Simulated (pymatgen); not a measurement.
# Solving a cubic structure from its powder pattern

Carbon, with a density of 3.52 g/cm³, gives this powder pattern with X-rays of 0.6199 Å. What is its structure?

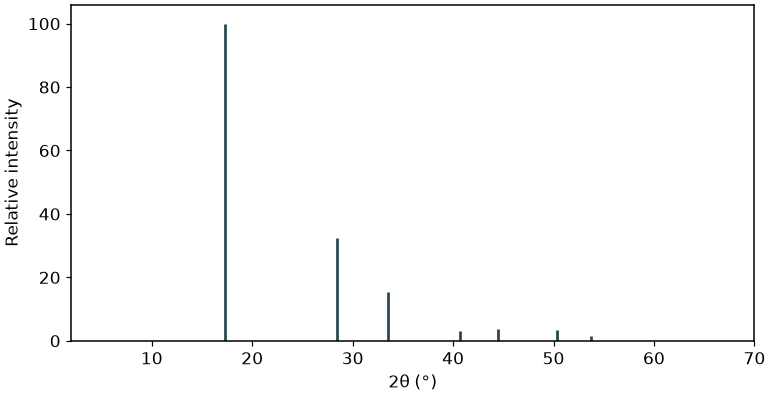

## Solution

1. With X-rays of 0.6199 Å the first seven lines stand at 2θ = 17.31°, 28.46°, 33.50°, 40.68°, 44.52°, 50.39° and 53.69°. Their sin² θ stand to each other as 3, 8, 11, 16, 19, 24 and 27, sums of three squares. Only lines with all indices odd or all even occur, so the lattice is face-centred cubic, with a = 3.567 Å.
2. An atom weighs 12.0 g/mol. With the density of 3.52 g/cm³ the cell holds ρa³N_A/M = 8.00 of them, so eight.
3. Eight atoms are two on each point of the face-centred lattice. The line (200), which such a lattice allows, is missing: the second atom scatters in opposite phase there, as it does when it sits at a quarter of the diagonal.

Carbon has the diamond structure, space group Fd3̄m, a = 3.567 Å, with four neighbours at √3a/4 = 1.54 Å. (The pattern is a simulation.)

Run time: 2.8 s on 1 thread of Arm Neoverse N1, shared host (pymatgen, X-ray powder pattern, C).
